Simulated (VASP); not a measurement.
# The crystal structure of BiTeBr

BiTeBr (space group P3m1, No. 156), with a = 4.274 Å and c = 6.462 Å. This is the relaxed structure, by PBEsol in VASP.

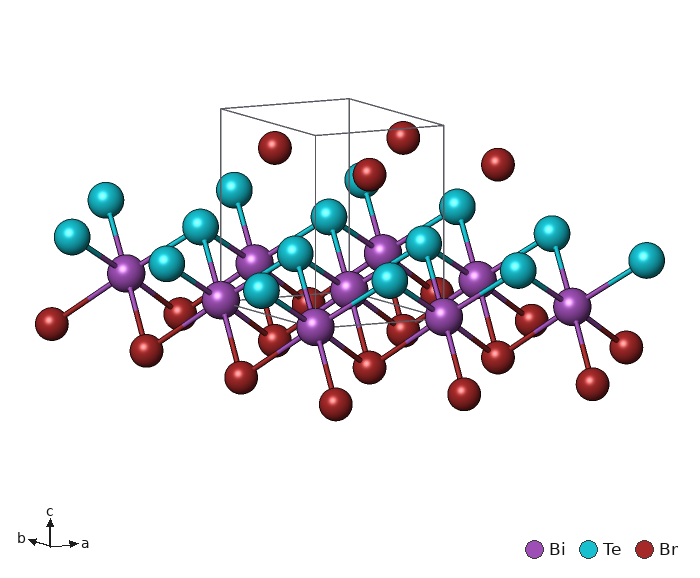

Thin lines mark the conventional cell. Atoms beyond the cell are drawn where they complete the neighbours of those inside.

Around each Bi lie three Te and three Br, at the corners of an octahedron, 3.02–3.10 Å away. Each Te is bound to three Bi. Each Br is bound to three Bi. The bonds drawn link the atoms into layers; none run from one layer to the next.

The conventional cell holds 1 formula unit in 102.2 Å³, which makes a density of 6.76 g/cm³.

The run (VASP, cell relaxation, PBEsol, spin-orbit, BiTeBr, 3 atoms, k-mesh 6×6×4, cutoff 450 eV) took 4.8 min on 16 MPI ranks of AMD EPYC 7R43 (Zen 3), shared host.
